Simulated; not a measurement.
# TiAl3: exchanged sites

Aim: for TiAl3, exchange atoms between two sublattices and find what the disorder costs.

Method: DFT PBE, scalar-relativistic, plane waves, PAW.

1 further run of the same task is left out (set aside as unsound or not needed). Runs told in other sessions of the task aren't counted.

## 1. The system as given

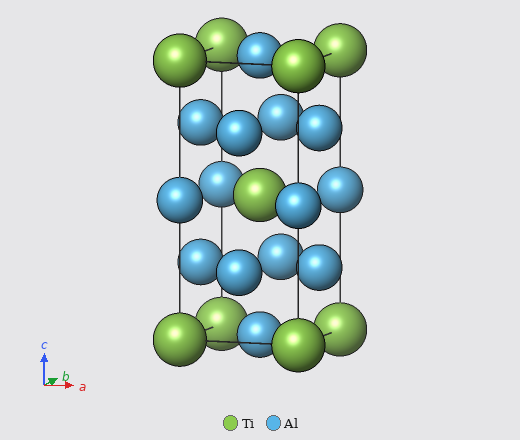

Start, viewed slightly off an axis; titanium green, aluminium blue. Atoms on the faces are drawn again on the opposite ones. The cell drawn here is the conventional one.

Structure file:

```xyz
4
Lattice="-1.9227 1.9227 4.3114 1.9227 -1.9227 4.3114 1.9227 1.9227 -4.3114" Properties=species:S:1:pos:R:3 pbc="T T T"
Ti    0.0000    0.0000    0.0000
Al    0.0000    0.0000    4.3114
Al    0.0000    1.9227    2.1557
Al    1.9227    0.0000    2.1557
```

It goes back to an entry of the Materials Project, which need not be the stable form.

This cell was relaxed beforehand with the same method: volume 15.94 Å³/atom, gap on the mesh none (metal).

Its energy, with the smearing taken to zero, is -4113.7615 eV for the 4-atom cell on a 16×16×16 mesh; differences below count from it.

## 2. Next cell: Al and Ti exchanged on 1 pairs of sites drawn at random in a supercell of the crystal

In a supercell of the relaxed crystal with 20 atoms, 1 Al and as many Ti trade places (7 % of the Al sites); all atoms are shaken by 0.02 Å.

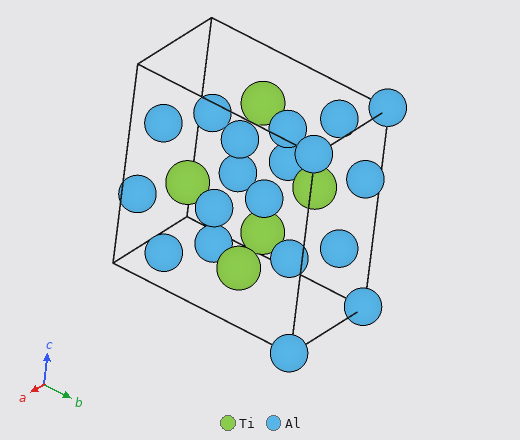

As built, seen slightly off an axis (titanium green, aluminium blue). One cell is drawn; atoms on the faces stand again on the opposite ones.

## 3. Relaxation without symmetry, coarse mesh

A cheap relaxation: coarse mesh, no symmetry, loose thresholds.

File input.yaml:

```yaml
crystal:
  lattice:
    - [-5.768020288, -1.9226734293, -4.3114047966]
    - [1.9226734293, -5.768020288, 4.3114047966]
    - [-1.9226734293, 5.768020288, 4.3114047966]
  atoms:
    - { symbol: Ti, position: [0.2019676157, 0.4013576585, 0.800560172] }
    - { symbol: Al, position: [0.0026174091, 0.9932204632, 0.0018315352] }
    - { symbol: Ti, position: [0.803635744, 0.5984748221, 0.2025264526] }
    - { symbol: Ti, position: [0.3954039465, 0.8003551864, 0.6049736357] }
    - { symbol: Ti, position: [0.5978844366, 0.1971641758, 0.4008521855] }
    - { symbol: Al, position: [0.3955693429, 0.3017770514, 0.0950482847] }
    - { symbol: Al, position: [0.206511205, 0.9022741131, 0.2999349817] }
    - { symbol: Al, position: [0.0045044286, 0.5008589141, 0.5061341661] }
    - { symbol: Al, position: [0.5944249953, 0.6911531026, 0.8949567978] }
    - { symbol: Al, position: [0.8039908692, 0.1041798697, 0.7047947235] }
    - { symbol: Al, position: [0.6968389822, 0.64907321, 0.5493760839] }
    - { symbol: Al, position: [0.4986069428, 0.2470921626, 0.7498262727] }
    - { symbol: Al, position: [0.2949586242, 0.8496034913, 0.9480270046] }
    - { symbol: Al, position: [0.8969643217, 0.0468798848, 0.3446568727] }
    - { symbol: Ti, position: [0.0996657087, 0.4478680416, 0.148434551] }
    - { symbol: Al, position: [0.4972089265, 0.7499149898, 0.2475706309] }
    - { symbol: Al, position: [0.3039626976, 0.3512205766, 0.4504883278] }
    - { symbol: Al, position: [0.1029935921, 0.9581482588, 0.6497883197] }
    - { symbol: Al, position: [0.6993325248, 0.1535878377, 0.0518700948] }
    - { symbol: Al, position: [0.9015006782, 0.5556212276, 0.8523684645] }
  symmetry: { detect: false }
basis:
  ecutwfc: 420
kpoints:
  mp_grid: { grid: [2, 2, 2], shift: [0.5, 0.5, 0.5] }
hamiltonian:
  xc: pbe
scf:
  occupations: { method: gaussian, width: 0.1 }
  lower_state_search: "off"
output:
  forces: true
  stress: true
  eigenvalues: true
relax:
  adjacent_minimum: "off"
  f_tol: 0.04
  max_steps: 50
  cell: { stress_tol: 0.3 }
```

Started as:

```console
$ dft run input.yaml --threads 4 --pin off --max-ram 9216MiB --backend cpu --events-out ev --progress --plain --runs-dir out
```

The program printed, cut to the lines that bear on the results:

```text
Warning: RAYON_NUM_THREADS=4 ignored (pool sized by the plan → 4); use --threads N
[...]
Pseudopotentials: kind: paw
Pseudopotential: Ti, paw, valence charge 12, recommended cutoff 420 eV (normal), Ti.paw
Pseudopotential: Al, paw, valence charge 3, recommended cutoff 420 eV (normal), Al.paw
Functional definition: PBE
[...]
Crystal: 20 atoms, lattice volume = 318.757 Å³
Basis set: ecut = 420 eV, 6339 PW (Γ), exchange–correlation on 100×100×100 points (8 copies of the dense FFT grid, shifted against one another)
Bands: 73, of which v1, the nominal top of the filled ones, is band 53 counted from 1 (52 counted from 0)
Symmetry: 1 space group operations
k-points: 4 of 8 (time reversal used)
[...]
relax step   1: F+E_penalty+E_count = -20566.20556121 eV  Δ(F+E_penalty+E_count) = +0.000e0 eV  max|allowed force component| = 6.159e-1 eV/Å  Δτ_max = 0.0000 Å  P = +1.968 GPa  Ω = 318.757 Å³  (7 SCF iters, dr2 threshold 1.00e-7 eV, accepted)
[...]
relax step   3: F+E_penalty+E_count = -20566.65512838 eV  Δ(F+E_penalty+E_count) = -8.529e-2 eV  max|allowed force component| = 1.450e-1 eV/Å  Δτ_max = 0.0719 Å  P = -0.479 GPa  Ω = 325.556 Å³  energy of the carried Pulay correction = -2.274e-3 eV  (6 SCF iters, dr2 threshold 2.00e-6 eV, accepted)
[...]
relax step   4: F+E_penalty+E_count = -20566.67831131 eV  Δ(F+E_penalty+E_count) = -2.318e-2 eV  max|allowed force component| = 3.217e-2 eV/Å  Δτ_max = 0.0234 Å  P = -0.028 GPa  Ω = 324.011 Å³  energy of the carried Pulay correction = -1.761e-3 eV  (6 SCF iters, dr2 threshold 2.00e-6 eV, accepted)
[...]
```

## 4. More of the same log: Al and Ti exchanged on 1 pairs of sites drawn at random in a supercell of the crystal

The log, continued:

```text
SCF iter   1: F=—  HF=-20566.681890 eV  |F-HF|=—  |Δ(HF+E_count)|=         —  Δρ=1.29e-4  dr2=1.80e-6  ethr=1.63e-6  ⟨swp⟩=3.0  Hψ=1942  notcnv=0
eigensolver tolerance schedule: the retry pair's looser diagonalisation over-reported the residual by 952.48 of it (diagonalisation noise at 1.01 of the residual, at the tolerance the schedule requests for it); recorded, not acted on — ethr = c·dr2/N_el stays at c = 1.0e-1
preconditioner: auto → Kerker (q_TF=auto, 2.261 Å⁻¹)  [metal: Δε(μ)=0.021 eV  Ē_g=5.094 eV  σ=0.100 eV  W_gap=0.12  n_scr=62 (ndim 8)  ℏωp=16.6 eV  f_vac=0.000  D(μ)=11.94/eV (n_scr^D=86)]
SCF iter   2: F=—  HF=-20566.681973 eV  |F-HF|=—  |Δ(HF+E_count)|=   8.29e-5  Δρ=6.56e-5  dr2=4.72e-7  ethr=1.71e-9  ⟨swp⟩=3.0  Hψ=486  notcnv=0
iter 3 did not close the SCF: its close was put off for the readings that it lacked (scf_convergence_deferred on its scf_iter line)
SCF iter   3: F=-20566.682000 eV  HF=-20566.682000 eV  |F-HF|=5.04e-9  |Δ(HF+E_count)|=   2.67e-5  Δρ=1.46e-6  dr2=2.48e-9  ethr=4.49e-10  ⟨swp⟩=2.0  Hψ=418  notcnv=0
iter 4 did not close the SCF: its close was put off for the readings that it lacked (scf_convergence_deferred on its scf_iter line)
SCF iter   4: F=-20566.682000 eV  HF=-20566.682000 eV  |F-HF|=1.09e-11  |Δ(HF+E_count)|=   5.45e-9  Δρ=4.15e-7  dr2=4.61e-10  ethr=2.36e-12  ⟨swp⟩=3.0  Hψ=516  notcnv=0
iter 5 did not close the SCF: its close was put off for the readings that it lacked (scf_convergence_deferred on its scf_iter line)
SCF iter   5: F=-20566.682000 eV  HF=-20566.682000 eV  |F-HF|=0.00e0  |Δ(HF+E_count)|=  1.42e-10  Δρ=1.24e-7  dr2=3.18e-11  ethr=1.00e-12  ⟨swp⟩=1.0  Hψ=292  notcnv=0
SCF iter   6: F=-20566.682000 eV  HF=-20566.682000 eV  |F-HF|=7.28e-12  |Δ(HF+E_count)|=  3.64e-12  Δρ=2.10e-8  dr2=1.40e-12  ethr=1.00e-12  ⟨swp⟩=2.5  Hψ=739  notcnv=0
SCF 5 converged in 6 iterations: F = -20566.682000 eV  dr2 = 1.40e-12
relax step   5: F+E_penalty+E_count = -20566.68199998 eV  Δ(F+E_penalty+E_count) = -3.689e-3 eV  max|allowed force component| = 3.218e-2 eV/Å  Δτ_max = 0.0000 Å  P = -0.005 GPa  Ω = 324.011 Å³  stress off target by 5.97e-2 GPa  SCF on the basis re-selected at this cell (its energy is not comparable with the rows above)  (6 SCF iters)
basis re-selected at this cell: Δ(F+E_penalty+E_count) = -3.689e-3 eV, ΔP = +0.022 GPa vs the last step (what re-selecting the basis moved, of the pressure what is left beyond the Pulay correction that the steps carried, after the strain that the cell walked since its last selection, with what the two solves' SCF thresholds leave and, on support functions, any second-order correction that the steps lacked; it is no measure of the basis error at this ecutwfc). The dense FFT grid was sized anew with the basis: this SCF ran on 54×50×54 points, the steps before it on 50×50×50, so part of this shift can come from that change (see relax.cell in the input reference). This SCF's stress stands 5.97e-2 GPa from its target on what of the cell is left free (relax.cell.stress_tol is 3.00e-1 GPa) and its largest allowed force component is 3.22e-2 eV/Å (relax.f_tol is 4.00e-2 eV/Å): within both
SCF converged after 6 iterations
Free energy (F): -20566.682000 eV
Harris-Foulkes:  -20566.682000 eV  (|F-HF|=7.28e-12)
Internal energy: -20566.622314 eV  (E = F + TS)
E sigma→0 (E₀):  -20566.652157 eV
Entropy (-TS):   -0.059686 eV (-2.984 meV/atom)
Fermi energy:    9.441694 eV
--- Per-component energies (eV) ---
  E_band       = -787.254006
  E_kinetic    = 1711.210212
  E_local      = -6408.291772  (includes V_loc(G=0)·N_el)
  E_nonlocal   = 198.700871
  E_hartree    = 2836.725671
  E_xc         = -1087.264878
  E_vxc        = -1049.300751  (∫ρ·V_xc dr)
  E_paw        = -12251.457426  (= ΣΔE_a)
  E_vpaw       = -913.024494  (= ΣTr[D̂ρ^β])
  E_aug_tail   = 0.000583  (compensation charges beyond the density's cutoff)
  E_ewald      = -5566.245575
  E_smearing   = -0.059686  (= −TS)
  E_closure    = 0.000000  (closes the sum)
  Σ components = -20566.682000   (vs F -20566.682000, Δ=0.00e0)
--- Forces (eV/Å), atoms counted from 1 ---
  atom   1  Ti    -0.00662285     0.02219420     0.00907560
  atom   2  Al     0.01126289    -0.01704842     0.00316266
  atom   3  Ti     0.02250929    -0.00075388     0.01050618
  atom   4  Ti    -0.01064551    -0.01146400     0.00953537
  atom   5  Ti     0.02723592     0.03217664     0.00914902
  atom   6  Al    -0.01796477    -0.00848818     0.00399718
  atom   7  Al    -0.02033648     0.01629426    -0.00948822
  atom   8  Al     0.00724832    -0.00396739    -0.00620275
  atom   9  Al     0.00867402    -0.00519334    -0.00406711
  atom  10  Al     0.00188099    -0.00728957     0.01789092
  atom  11  Al    -0.01061871    -0.01150642    -0.00810084
  atom  12  Al     0.01668072    -0.00456324    -0.00161508
  atom  13  Al    -0.00786412    -0.01624608    -0.00271823
  atom  14  Al    -0.00620020     0.00322706     0.00312480
  atom  15  Ti    -0.01025570    -0.01715504    -0.01233498
  atom  16  Al     0.00386266     0.02620206    -0.00208442
  atom  17  Al     0.00280094    -0.00429247     0.00371531
  atom  18  Al     0.00036390     0.00920054    -0.01049471
  atom  19  Al    -0.00350010    -0.01999347     0.00515460
  atom  20  Al    -0.00851123     0.01866787    -0.01820456
  max |Σ_I F_I| component: 1.15e-6 eV/Å
--- Stress (GPa, compression-positive) ---
        0.020693       0.038249      -0.017219
        0.038249       0.005995      -0.022182
       -0.017219      -0.022182      -0.042557
  P = ⅓ Tr σ = -0.0053 GPa (-0.053 kbar)
--- Band table (eV) ---
  k-point 0: bands = ["-47.2020", "-47.1718", "-47.1523", "-47.1466", "-47.1318", "-23.5786", "-23.5563", "-23.5386", "-23.5354", "-23.5207", "-23.5133", "-23.4732", "-23.4644", "-23.4592", "-23.4351", "-23.4159", "-23.4047", "-23.3420", "-23.3165", "-23.2481", "0.3867", "0.7833", "0.8196", "1.2462", "3.6641", "3.9652", "4.0173", "4.1151", "4.2246", "4.3106", "4.3852", "4.8321", "5.1300", "5.2998", "5.4793", "5.8521", "7.2345", "7.3479", "7.4145", "7.5299", "7.6159", "7.7512", "7.8100", "7.9322", "8.1411", "8.2139", "8.3914", "8.7059", "8.9677", "9.1003", "9.1647", "9.3186", "9.4806", "9.6748", "9.9113", "10.0252", "10.2586", "10.4015", "10.5151", "10.5446", "10.7376", "10.8378", "11.0333", "11.0923", "11.2122", "11.2762", "11.5849", "11.7547", "11.9541", "12.2045", "12.3468", "12.4065", "12.5350"]
  k-point 1: bands = ["-47.2020", "-47.1718", "-47.1523", "-47.1466", "-47.1318", "-23.5787", "-23.5563", "-23.5388", "-23.5353", "-23.5208", "-23.5132", "-23.4733", "-23.4643", "-23.4592", "-23.4352", "-23.4156", "-23.4047", "-23.3423", "-23.3165", "-23.2480", "-0.2393", "1.3957", "1.5758", "1.8665", "2.2989", "3.1998", "3.2700", "3.5386", "3.9886", "4.3730", "4.9006", "5.3055", "5.5900", "5.9725", "6.3128", "6.5824", "6.7119", "6.8896", "7.1669", "7.4791", "7.6412", "7.8114", "7.9974", "8.2011", "8.2298", "8.4489", "8.4921", "8.6272", "8.6967", "8.8641", "9.0333", "9.1786", "9.4290", "9.6715", "9.8295", "9.9592", "10.1859", "10.4023", "10.5104", "10.7221", "10.8549", "10.8887", "10.9982", "11.1119", "11.1826", "11.5317", "11.6441", "11.7338", "11.9319", "12.0796", "12.2048", "12.3474", "12.4854"]
  k-point 2: bands = ["-47.2020", "-47.1718", "-47.1523", "-47.1466", "-47.1318", "-23.5786", "-23.5564", "-23.5387", "-23.5351", "-23.5206", "-23.5135", "-23.4734", "-23.4643", "-23.4591", "-23.4352", "-23.4156", "-23.4047", "-23.3423", "-23.3165", "-23.2480", "-0.2366", "1.4138", "1.5058", "1.9395", "2.2737", "3.1957", "3.2302", "3.5813", "4.0012", "4.4117", "4.9667", "5.1235", "5.6223", "5.9915", "6.3494", "6.5496", "6.7124", "6.9737", "7.2207", "7.4538", "7.5428", "7.7383", "7.9680", "8.1569", "8.3200", "8.3656", "8.4791", "8.6337", "8.7659", "8.8137", "9.0409", "9.2846", "9.4500", "9.7016", "9.8815", "9.9877", "10.1610", "10.4198", "10.5503", "10.6537", "10.8165", "10.9464", "11.0514", "11.1378", "11.2235", "11.2961", "11.5614", "11.6631", "11.9589", "12.0221", "12.2343", "12.3640", "12.4946"]
  k-point 3: bands = ["-47.2020", "-47.1718", "-47.1523", "-47.1466", "-47.1318", "-23.5787", "-23.5565", "-23.5388", "-23.5349", "-23.5209", "-23.5133", "-23.4732", "-23.4643", "-23.4592", "-23.4351", "-23.4159", "-23.4047", "-23.3420", "-23.3165", "-23.2481", "-0.1948", "1.4260", "1.6231", "1.7459", "2.0438", "3.2169", "3.4519", "3.5922", "3.8369", "4.2476", "5.2345", "5.5778", "5.6766", "6.0692", "6.3880", "6.7622", "6.8997", "7.0141", "7.0891", "7.2219", "7.3204", "7.4971", "7.8500", "8.0952", "8.1749", "8.2499", "8.4866", "8.6207", "8.7618", "8.8526", "9.0909", "9.1770", "9.4047", "9.5674", "9.9650", "10.0742", "10.2052", "10.3690", "10.5382", "10.6803", "10.7582", "10.8403", "10.9387", "11.0345", "11.0878", "11.3734", "11.4367", "11.6473", "11.8234", "12.0463", "12.1943", "12.3370", "12.5468"]
--- Relaxed structure (4 steps of the walk, 4 accepted, 1 SCFs on fresh bases) ---
  F+E_penalty+E_count = -20566.68199998 eV   max|allowed force component| = 3.218e-2 eV/Å   (the final SCF, on the basis selected at the relaxed cell)
  cell:  # Å, volume = 324.0107 Å³
    - [-5.902532548463847, -1.9883002374838452, -4.165933630984586]
    - [1.9471016850838923, -5.8905909982748, 4.1600996069889336]
    - [-1.97165971739977, 5.909411125017438, 4.196229814295548]
  atoms:
    - { symbol: Ti, position: [0.1941292577910331, 0.40282035814873585, 0.7971860432695894] }
    - { symbol: Al, position: [0.0013654650809964836, 1.0018732648862216, 0.003398508544323442] }
    - { symbol: Ti, position: [0.8089629233217724, 0.5987477605828362, 0.2052263921335615] }
    - { symbol: Ti, position: [0.389303579355531, 0.7906115536036322, 0.5939008262249075] }
    - { symbol: Ti, position: [0.6082429609561353, 0.2059574991470686, 0.40117630232688256] }
    - { symbol: Al, position: [0.4021154225624288, 0.3075667379244234, 0.104150844602714] }
    - { symbol: Al, position: [0.20592487626332304, 0.8996231372901844, 0.30005594190656626] }
    - { symbol: Al, position: [-0.0002649090391992569, 0.4978755376748696, 0.49798272747550415] }
    - { symbol: Al, position: [0.5982697926616124, 0.6980055274136467, 0.9006770481863486] }
    - { symbol: Al, position: [0.796093328625386, 0.09948952280840911, 0.7016128033565651] }
    - { symbol: Al, position: [0.6967037255536778, 0.6506941734622886, 0.5491281120660348] }
    - { symbol: Al, position: [0.497172542702849, 0.24813962289846286, 0.7466000090729331] }
    - { symbol: Al, position: [0.3033584118672322, 0.8528496322567358, 0.9542214974558391] }
    - { symbol: Al, position: [0.8974755005252623, 0.04518442863943936, 0.35602826818584543] }
    - { symbol: Ti, position: [0.09928784447669614, 0.44731451285449664, 0.14516299121694848] }
    - { symbol: Al, position: [0.5008366527513357, 0.7511712954761154, 0.2509495899734719] }
    - { symbol: Al, position: [0.3040026770770645, 0.3512299296285199, 0.4535617071454307] }
    - { symbol: Al, position: [0.10510169462386754, 0.9574263980239981, 0.6499984308203532] }
    - { symbol: Al, position: [0.6929050816117566, 0.14583729042873483, 0.04197645936209887] }
    - { symbol: Al, position: [0.8975561629312385, 0.5474068545511797, 0.8510250540740802] }
```

Run time: 16 s. Hardware: 4 threads of Arm Neoverse V2, shared host; peak memory 0.76 GiB.

Step by step:

```csv
step,energy from step 1 (eV/cell),largest force component (eV/Å),pressure (GPa),volume (Å³)
1,0.0000,0.6159,1.97,318.76
2,-0.3643,0.6745,0.85,321.57
3,-0.4496,0.1450,-0.48,325.56
4,-0.4728,0.0322,-0.03,324.01
5,-0.4764,0.0322,-0.01,324.01
```

Step 1 is the start. Step 5 repeats the geometry before on a plane-wave basis chosen anew for that cell, so the energy can jump there without any move; the table keeps such jumps.

| input's cell | before | after | change |
| --- | --- | --- | --- |
| a (Å) | 7.454 | 7.493 | +0.5 % |
| b (Å) | 7.454 | 7.470 | +0.2 % |
| c (Å) | 7.454 | 7.511 | +0.8 % |
| α (°) | 109.32 | 112.19 | +2.87° |
| β (°) | 109.55 | 108.22 | -1.33° |
| γ (°) | 109.55 | 107.80 | -1.75° |
| volume (Å³/atom) | 15.94 | 16.20 | +1.6 % |

Largest move: Al14, 0.09 Å, apart from the change of the cell.

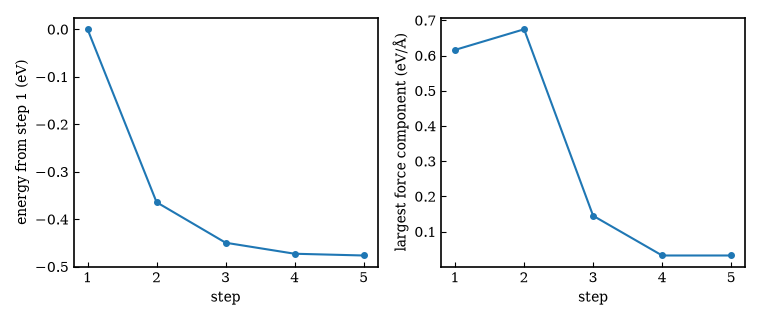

Energy and largest force along the relaxation.

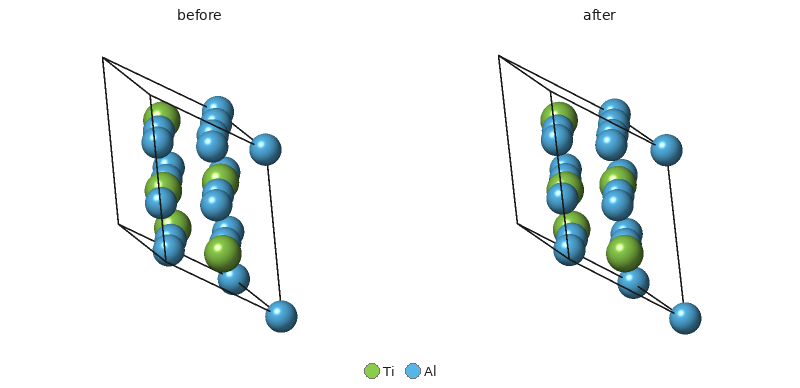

Before and after, at one scale, seen slightly off an axis. One cell is drawn; atoms on the faces stand again on the opposite ones.

(Part 1 of 3 ends here.)
